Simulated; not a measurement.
Run report: Na₂CO₃, field-gradient calculation

- system: Na₂CO₃ (C2/m, 12 atoms in the cell)
- method: DFT, r2SCAN, plane-wave PAW, default files, scalar-relativistic, frozen cores, no spin polarisation

The structure derives from a Materials Project entry. It belongs to a series of runs on one base structure; here: functional r2SCAN. Figures and captions count atoms from 1; the log counts them from 0 in places.

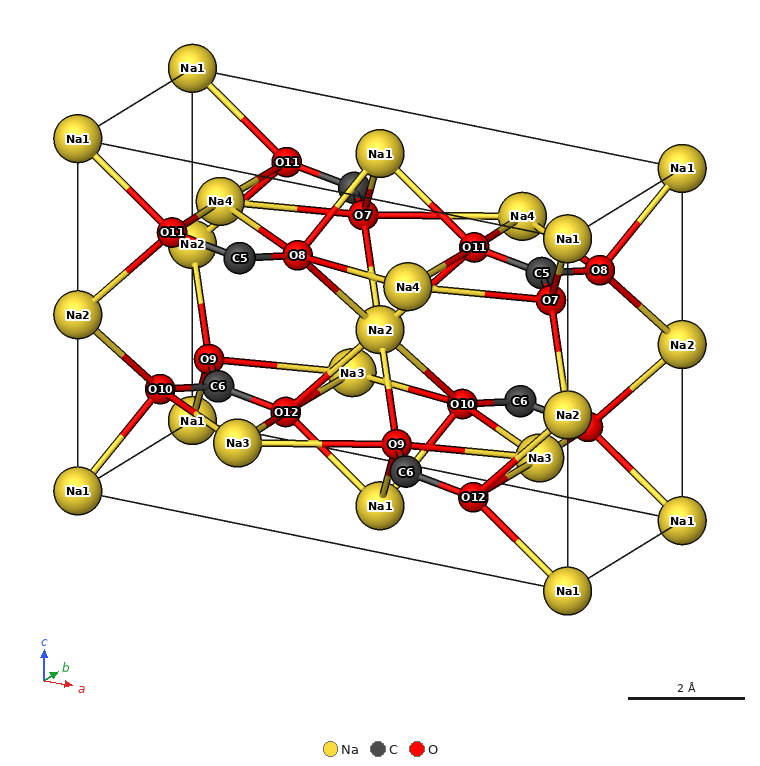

The structure (ball-and-stick view of the cell 2 times as large as that of the calculation, set on its symmetry axes, seen slightly off an axis; atoms are numbered from 1 in the order of the input).

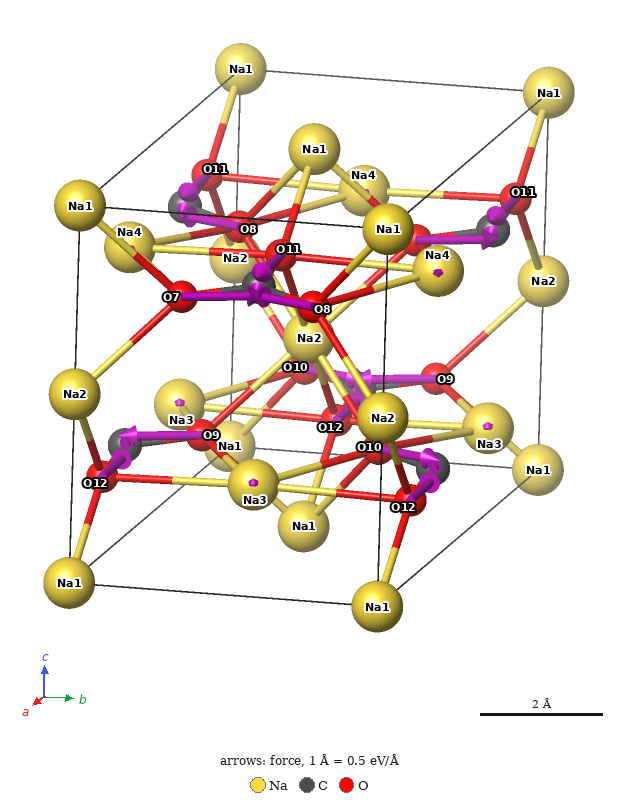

Forces on the atoms as pink arrows (ball-and-stick view of the cell 2 times as large as that of the calculation, set on its symmetry axes, seen slightly off an axis; atoms are numbered from 1 in the order of the input). The largest act on O7, O8, O9, O10 (0.71 eV/Å); O11, O12 (0.70 eV/Å). The geometry is not a stationary point of this energy.

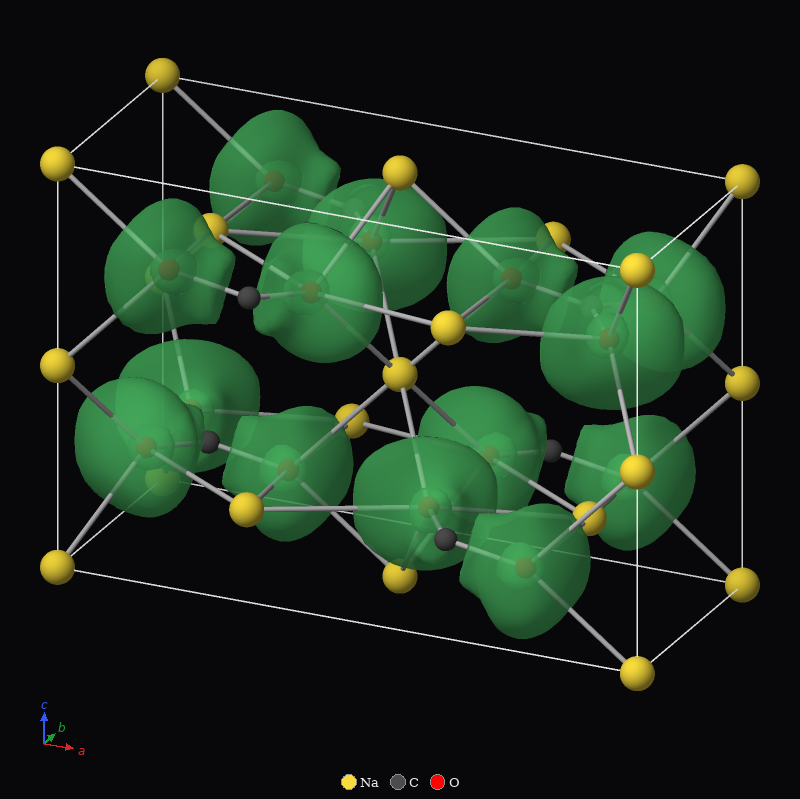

Isosurface of the ELF at 0.65 (green), seen slightly off an axis. Core shells and regions of very low density are left out. Sticks mark near contacts. The outline is the cell set on symmetry axes. Values along the shortest contacts: C–O (1.30 Å): the ELF peaks at about 0.85 between the atoms, which marks a polar covalent bond. Na–O (2.31 Å): the ELF is about 0.05 at the midpoint, as expected for ionic bonding with no shared pair. The fields are those of the smooth PAW valence density.

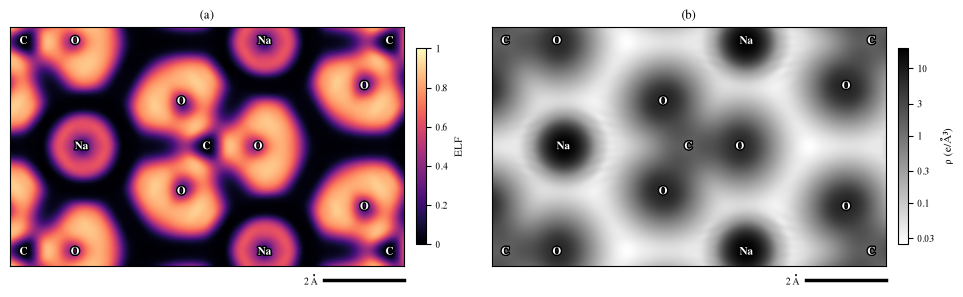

(a) ELF; (b) valence electron density on the (001) plane of the conventional cell. Atoms in the plane: Na, C and O. Na–O (2.59 Å): the density is about 0.11 e/Å³ at the midpoint; the ELF is about 0.15 at the midpoint, which marks ionic bonding with no shared pair. Na–O (2.65 Å): ρ at the midpoint is about 0.09 e/Å³; the ELF is about 0.10 at the midpoint, as expected for two separate closed shells. Away from the nuclei the density in this plane falls to 0.02 e/Å³ at its lowest. The strong features right at Na lie inside the PAW spheres (semicore, d or f shells) and say nothing about bonding.

The input that produced these results follows, with the program's output.

### Input
```yaml
crystal:
  lattice:
    - [4.588533, -2.642716, 0.0]
    - [4.588533, 2.642716, 0.0]
    - [-0.623319, 0.0, 6.254171]
  atoms:
    - { symbol: Na, position: [0.0, 0.0, 0.0] }
    - { symbol: Na, position: [0.0, 0.0, 0.5] }
    - { symbol: Na, position: [0.3262145, 0.3262145, 0.228671] }
    - { symbol: Na, position: [0.6737855, 0.6737855, 0.771329] }
    - { symbol: C, position: [0.330335, 0.330335, 0.754807] }
    - { symbol: C, position: [0.669665, 0.669665, 0.245193] }
    - { symbol: O, position: [0.612261, 0.185509, 0.739628] }
    - { symbol: O, position: [0.185509, 0.612261, 0.739628] }
    - { symbol: O, position: [0.387739, 0.814491, 0.260372] }
    - { symbol: O, position: [0.814491, 0.387739, 0.260372] }
    - { symbol: O, position: [0.192483, 0.192483, 0.788333] }
    - { symbol: O, position: [0.807517, 0.807517, 0.211667] }
kpoints:
  mp_grid: { grid: [5, 5, 4] }
scf:
  occupations: { method: fermi_dirac, width: 0.02 }
hamiltonian:
  xc: r2scan
  pseudopotentials: { kind: paw, frozen_core: stored }
output:
  forces: true
  stress: true
  populations: true
  efg: { quadrupole_moments_barn: { Na: 0.104, O: -0.02558 } }
  write_density: true
  write_potential: true
  elf: true
  volumetric_format: npy
```

Launched with:
```bash
dft run input.yaml --threads 1 --pin off --max-ram 3072MiB --backend cpu --events-out ev --progress --plain --runs-dir out
```

### What the program printed
```
Engine: dft, x86_64-unknown-linux-gnu
Pseudopotentials: kind: paw
Pseudopotential: Na, paw, valence charge 9, recommended cutoff 500 eV (meta_gga), Na.paw
Pseudopotential: C, paw, valence charge 4, recommended cutoff 500 eV (meta_gga), C.paw
Pseudopotential: O, paw, valence charge 6, recommended cutoff 500 eV (meta_gga), O.paw
Functional definition: r2SCAN
  parameter k0 = 0.174
  parameter k1 = 0.065
  parameter a1 = 4.9479
  exchange = r2scan_x(k0 = k0, k1 = k1, a1 = a1)
  correlation = r2scan_c
Crystal: 12 atoms, lattice volume = 151.679 Å³
Basis set: ecut = 500 eV, 3865 PW (Γ), exchange–correlation on 160×160×192 points (64 copies of the dense FFT grid, shifted against one another)
Bands: 52, of which v1, the nominal top of the filled ones, is band 40 counted from 1 (39 counted from 0)
Symmetry: 4 space group operations
Space group: C2/m (ITA 12), of the structure as read, at distance tolerance 5.3e-5 Å
k-points: 33 of 100
Non-local potential: Na, projectors of the file, l = 0: 3, l = 1: 2, l = 2: 1
Non-local potential: C, projectors of the file, l = 0: 2, l = 1: 2, l = 2: 1
Non-local potential: O, projectors of the file, l = 0: 2, l = 1: 2, l = 2: 1
PAW form: soft (Blöchl's): semilocal exchange-correlation on the pseudo side does not see the compensation charge
PAW frozen core: Na, as the file was generated: the input asks for it (`frozen_core: stored`)
PAW frozen core: C, as the file was generated: the input asks for it (`frozen_core: stored`)
PAW frozen core: O, as the file was generated: the input asks for it (`frozen_core: stored`)
PAW one-centre angular grid: Na, 302 points (default); XC on 339 of its mesh's 2595 points in the sphere
PAW one-centre angular grid: C, 302 points (default); XC on 239 of its mesh's 2573 points in the sphere
PAW one-centre angular grid: O, 302 points (default); XC on 160 Gauss nodes
Initial density: superposition of atomic densities (neutral atoms: chi_scale 0, normalization atom), corrected by the library's trained network
Initial wavefunctions: pseudopotential atomic-orbital guess
Functional: x = r2scan, c = r2scan; τ floored in thin density (d = 2e-4 eV/Å³)
SCF iter   1: F=—  HF=-9875.718307 eV  |F-HF|=—  |Δ(HF+E_count)|=         —  Δρ=1.03e-2  dr2=1.16e-1  dr2_τ=9.23e-1  ethr=1.77e-3  ⟨swp⟩=6.4  Hψ=6682  notcnv=0  defer=9
preconditioner: auto → Resta (q_TF=auto, 2.452 Å⁻¹)  ε∞=2.3  [insulator: Δε(μ)=4.086 eV  Ē_g=22.056 eV  σ=0.020 eV  W_gap=1.00  n_scr=34 (ndim 8)  ℏωp=25.6 eV  f_vac=0.152  D(μ)=0.00/eV (n_scr^D=0)  ε∞_Penn≈2.3]
SCF iter   2: F=—  HF=-9875.877296 eV  |F-HF|=—  |Δ(HF+E_count)|=   1.59e-1  Δρ=4.18e-3  dr2=9.12e-3  dr2_τ=4.40e-3  ethr=1.45e-4  ⟨swp⟩=2.2  Hψ=3273  notcnv=0  defer=228
SCF iter   3: F=—  HF=-9875.876647 eV  |F-HF|=—  |Δ(HF+E_count)|=   6.49e-4  Δρ=1.40e-3  dr2=1.62e-3  dr2_τ=2.38e-4  ethr=1.14e-5  ⟨swp⟩=2.8  Hψ=2944  notcnv=0  defer=228
SCF iter   4: F=—  HF=-9875.876499 eV  |F-HF|=—  |Δ(HF+E_count)|=   1.48e-4  Δρ=4.45e-4  dr2=1.32e-4  dr2_τ=2.91e-5  ethr=2.03e-6  ⟨swp⟩=2.0  Hψ=2124  notcnv=0  defer=228
SCF iter   5: F=—  HF=-9875.876517 eV  |F-HF|=—  |Δ(HF+E_count)|=   1.87e-5  Δρ=6.26e-5  dr2=5.12e-6  dr2_τ=8.90e-7  ethr=1.65e-7  ⟨swp⟩=2.0  Hψ=2449  notcnv=0  defer=228
SCF iter   6: F=—  HF=-9875.876663 eV  |F-HF|=—  |Δ(HF+E_count)|=   1.45e-4  Δρ=3.40e-5  dr2=1.30e-6  dr2_τ=1.96e-7  ethr=6.40e-9  ⟨swp⟩=2.0  Hψ=2680  notcnv=0  defer=228
SCF iter   7: F=—  HF=-9875.876663 eV  |F-HF|=—  |Δ(HF+E_count)|=   2.99e-8  Δρ=1.31e-5  dr2=1.97e-7  dr2_τ=3.19e-8  ethr=1.62e-9  ⟨swp⟩=2.0  Hψ=2416  notcnv=0  defer=228
SCF iter   8: F=-9875.876663 eV  HF=-9875.876663 eV  |F-HF|=5.04e-9  |Δ(HF+E_count)|=   8.28e-9  Δρ=2.22e-6  dr2=7.04e-9  dr2_τ=1.02e-9  ethr=1.25e-10  ⟨swp⟩=15.7  Hψ=12117  notcnv=0
SCF 1 converged in 8 iterations: F = -9875.876663 eV  dr2 = 7.04e-9
  greatest PAW one-centre occupation: 1.000 electrons in one spin orbital (limit 2), on the Na atom at site 0 (counted from 0), in its partial waves of l = 0
SCF converged after 8 iterations
Free energy (F): -9875.876663 eV
Harris-Foulkes:  -9875.876663 eV  (|F-HF|=5.04e-9)
Internal energy: -9875.876663 eV  (E = F + TS)
E sigma→0 (E₀):  -9875.876663 eV
Fermi energy:    4.858013 eV
--- Per-component energies (eV) ---
  E_band       = -1117.370545
  E_kinetic    = 1723.611129
  E_local      = -7713.785239  (includes V_loc(G=0)·N_el)
  E_nonlocal   = 801.494194
  E_hartree    = 2718.255423
  E_xc         = -680.453730
  E_vxc        = -988.387875  (∫ρ·V_xc dr)
  E_paw        = -2233.653535  (= ΣΔE_a)
  E_vpaw       = -448.116426  (= ΣTr[D̂ρ^β])
  E_aug_tail   = 0.006156  (compensation charges beyond the density's cutoff)
  E_vtau       = 71.295079  (kinetic-family band-sum trace: ∫τ·v_τ [+ j·A + Jᵃ·Aᵃ] dr)
  E_ewald      = -4491.351060
  E_smearing   = -0.000000  (= −TS)
  E_closure    = -0.000000  (closes the sum)
  Σ components = -9875.876663   (vs F -9875.876663, Δ=0.00e0)
--- Forces (eV/Å), atoms counted from 1 ---
  atom   1  Na     0.00000000     0.00000000    -0.00000000
  atom   2  Na     0.00000000     0.00000000    -0.00000000
  atom   3  Na     0.01281712    -0.00000000     0.05825523
  atom   4  Na    -0.01281712     0.00000000    -0.05825523
  atom   5  C      0.10515346     0.00000000    -0.01850665
  atom   6  C     -0.10515346    -0.00000000     0.01850665
  atom   7  O     -0.32523336     0.62828423    -0.02647142
  atom   8  O     -0.32523336    -0.62828423    -0.02647142
  atom   9  O      0.32523336    -0.62828423     0.02647142
  atom  10  O      0.32523336     0.62828423     0.02647142
  atom  11  O      0.69818045     0.00000000    -0.01341449
  atom  12  O     -0.69818045    -0.00000000     0.01341449
  max |Σ_I F_I| component: 1.11e-16 eV/Å
--- Stress (GPa, compression-positive) ---
       -5.273497       0.000000       0.053503
        0.000000      -5.616669       0.000000
        0.053503       0.000000      -2.158200
  P = ⅓ Tr σ = -4.3495 GPa (-43.495 kbar)
--- PAW observables at the nuclei: V_zz in 10²¹ V/m², potentials from the cell's mean, atoms counted from 1 ---
  atom   1  Na V_zz =    -0.352349   η = 0.5100   by run symmetry: allowed   C_q = -0.8861 MHz
            electrostatic potential = -977.344327 V   contact ρ = none
  atom   2  Na V_zz =    -0.454784   η = 0.1788   by run symmetry: allowed   C_q = -1.1436 MHz
            electrostatic potential = -977.119150 V   contact ρ = none
  atom   3  Na V_zz =    +1.632894   η = 0.0729   by run symmetry: allowed   C_q = +4.1063 MHz
            electrostatic potential = -976.030901 V   contact ρ = none
  atom   4  Na V_zz =    +1.632894   η = 0.0729   by run symmetry: allowed   C_q = +4.1063 MHz
            electrostatic potential = -976.030901 V   contact ρ = none
  atom   5  C  V_zz =    +3.201123   η = 0.0234   by run symmetry: allowed
            electrostatic potential = -406.275039 V   contact ρ = none
  atom   6  C  V_zz =    +3.201123   η = 0.0234   by run symmetry: allowed
            electrostatic potential = -406.275039 V   contact ρ = none
  atom   7  O  V_zz =   +12.566214   η = 0.9956   by run symmetry: allowed   C_q = -7.7725 MHz
            electrostatic potential = -618.189757 V   contact ρ = none
  atom   8  O  V_zz =   +12.566214   η = 0.9956   by run symmetry: allowed   C_q = -7.7725 MHz
            electrostatic potential = -618.189757 V   contact ρ = none
  atom   9  O  V_zz =   +12.566214   η = 0.9956   by run symmetry: allowed   C_q = -7.7725 MHz
            electrostatic potential = -618.189757 V   contact ρ = none
  atom  10  O  V_zz =   +12.566214   η = 0.9956   by run symmetry: allowed   C_q = -7.7725 MHz
            electrostatic potential = -618.189757 V   contact ρ = none
  atom  11  O  V_zz =   +12.584305   η = 0.9783   by run symmetry: allowed   C_q = -7.7837 MHz
            electrostatic potential = -618.151841 V   contact ρ = none
  atom  12  O  V_zz =   +12.584305   η = 0.9783   by run symmetry: allowed   C_q = -7.7837 MHz
            electrostatic potential = -618.151841 V   contact ρ = none
--- Band table (eV; the first three rows and the last of 33) ---
  k-point 0: bands = ["-49.8950", "-49.8948", "-48.9220", "-48.7459", "-20.3815", "-20.3789", "-20.2795", "-20.2777", "-20.2757", "-20.2716", "-19.9972", "-19.9444", "-19.3816", "-19.3741", "-19.2825", "-19.2113", "-19.2075", "-19.1181", "-16.6484", "-16.6411", "-16.6074", "-16.5982", "-5.7174", "-5.4477", "-3.4555", "-3.2510", "-3.1854", "-3.1622", "-3.1600", "-2.6652", "0.8005", "0.8277", "0.9985", "1.0938", "1.1380", "1.1423", "1.1769", "1.2034", "2.7622", "2.8563", "6.8439", "8.4083", "8.8792", "10.7822", "11.4243", "12.8490", "12.9324", "13.3861", "13.6858", "13.6881", "13.7553", "14.0222"]
  k-point 1: bands = ["-49.8950", "-49.8948", "-48.9220", "-48.7459", "-20.3860", "-20.3824", "-20.2792", "-20.2777", "-20.2754", "-20.2719", "-19.9854", "-19.9461", "-19.3796", "-19.3724", "-19.2832", "-19.2135", "-19.2094", "-19.1190", "-16.6424", "-16.6360", "-16.6133", "-16.6037", "-5.6850", "-5.4932", "-3.3592", "-3.2495", "-3.2015", "-3.1564", "-3.1459", "-2.7862", "0.7881", "0.8105", "0.9673", "1.0157", "1.0851", "1.1959", "1.2461", "1.3069", "2.7741", "2.8418", "7.2317", "8.3642", "8.8412", "10.0919", "11.4442", "12.7538", "13.4709", "13.5477", "13.7955", "13.7986", "13.8814", "14.0366"]
  k-point 2: bands = ["-49.8950", "-49.8948", "-48.9219", "-48.7460", "-20.3900", "-20.3862", "-20.2789", "-20.2777", "-20.2750", "-20.2722", "-19.9687", "-19.9529", "-19.3777", "-19.3706", "-19.2838", "-19.2157", "-19.2114", "-19.1199", "-16.6294", "-16.6277", "-16.6262", "-16.6122", "-5.6188", "-5.5720", "-3.2772", "-3.2118", "-3.1901", "-3.1376", "-3.0701", "-3.0314", "0.7958", "0.8402", "0.8458", "0.9364", "1.1973", "1.2223", "1.2649", "1.3475", "2.7973", "2.8159", "8.0267", "8.1388", "8.9307", "9.0125", "12.1945", "12.2571", "13.6481", "13.8054", "13.8657", "13.8852", "13.9988", "14.1006"]
  k-point 32: bands = ["-49.8949", "-49.8948", "-48.9219", "-48.7460", "-20.4018", "-20.3982", "-20.3372", "-20.3286", "-20.2829", "-20.2794", "-19.8529", "-19.8431", "-19.3699", "-19.3625", "-19.3272", "-19.2157", "-19.1865", "-19.1487", "-16.6860", "-16.6736", "-16.6388", "-16.6247", "-5.0435", "-4.9911", "-3.6261", "-3.5255", "-3.1461", "-2.9627", "-2.9474", "-2.8841", "0.2738", "0.5071", "0.6742", "0.7721", "1.0067", "1.0467", "1.1690", "1.2179", "2.2794", "2.4167", "8.8009", "9.0145", "9.3624", "10.2549", "10.5153", "10.9272", "12.2493", "12.4873", "14.3759", "14.4517", "14.8609", "15.4458"]
--- Löwdin populations: 12 sites ---
  site symbol       q [e]
     0     Na      8.2272
     1     Na      8.2187
     2     Na      8.1894
     3     Na      8.1894
     4      C      3.3096
     5      C      3.3096
     6      O      6.6727
     7      O      6.6727
     8      O      6.6727
     9      O      6.6727
    10      O      6.6824
    11      O      6.6824
  spilling = 0.006254 (of n_electrons = 80.000000)
```

### File rho_z.tsv
```
# z_ang	rho[e/angstrom^3]
# format = dft-planar-average/11
# lattice	4.588533000	-2.642716000	0.000000000
# lattice	4.588533000	2.642716000	0.000000000
# lattice	-0.623319000	0.000000000	6.254171000
# sites	12
# site	11	0.000000000	0.000000000	0.000000000
# site	11	-0.311659500	0.000000000	3.127085500
# site	11	2.851157018	0.000000000	1.430147537
# site	11	5.702589982	0.000000000	4.824023463
# site	6	2.561020553	0.000000000	4.720692050
# site	6	5.992726447	0.000000000	1.533478950
# site	8	3.199569786	-1.127784338	4.625759988
# site	8	3.199569786	1.127784338	4.625759988
# site	8	5.354177214	1.127784338	1.628411012
# site	8	5.354177214	-1.127784338	1.628411012
# site	8	1.275046258	0.000000000	4.930369387
# site	8	7.278700742	0.000000000	1.323801613
0.000000	4.918696e-1
0.130941	4.506213e-1
0.261881	3.471887e-1
0.392822	2.333829e-1
0.523763	1.652787e-1
0.654704	1.685759e-1
0.785644	2.410063e-1
0.916585	3.916944e-1
1.047526	6.313636e-1
1.178467	9.276718e-1
1.309407	1.199534e0
1.440348	1.353204e0
1.571289	1.333118e0
1.702230	1.152027e0
1.833170	8.818539e-1
1.964111	6.110248e-1
2.095052	3.975563e-1
2.225993	2.538281e-1
2.356933	1.673784e-1
2.487874	1.266888e-1
2.618815	1.400469e-1
2.749756	2.178026e-1
2.880696	3.366226e-1
3.011637	4.426541e-1
3.142578	4.845866e-1
3.273519	4.426541e-1
3.404459	3.366226e-1
3.535400	2.178026e-1
3.666341	1.400469e-1
3.797282	1.266888e-1
3.928222	1.673784e-1
4.059163	2.538281e-1
4.190104	3.975563e-1
4.321045	6.110248e-1
4.451985	8.818539e-1
4.582926	1.152027e0
4.713867	1.333118e0
4.844807	1.353204e0
4.975748	1.199534e0
5.106689	9.276718e-1
5.237630	6.313636e-1
5.368570	3.916944e-1
5.499511	2.410063e-1
5.630452	1.685759e-1
5.761393	1.652787e-1
5.892333	2.333829e-1
6.023274	3.471887e-1
6.154215	4.506213e-1
```

### Results in brief

- outcome: converged
- space group (tolerance 0.01 Å): C2/m (12)
- electrons treated: 80
- free energy: −9875.8767 eV
- Fermi energy: 4.858 eV
- gap on the k-point mesh: 3.99 eV
- pressure: −4.35 GPa
- field gradient V_zz (10²¹ V/m²): Na −0.35, Na −0.45, Na 1.63, Na 1.63, C 3.20, C 3.20, O 12.57, O 12.57 (the first 8 of 12 sites)
- largest force (length of the vector), held atoms and coordinates included: 0.708 eV/Å
- hardware: 1 thread of AMD EPYC (Zen 4), 64 GiB of memory available, shared host
- wall time: 19 s
- peak memory: 0.88 GiB
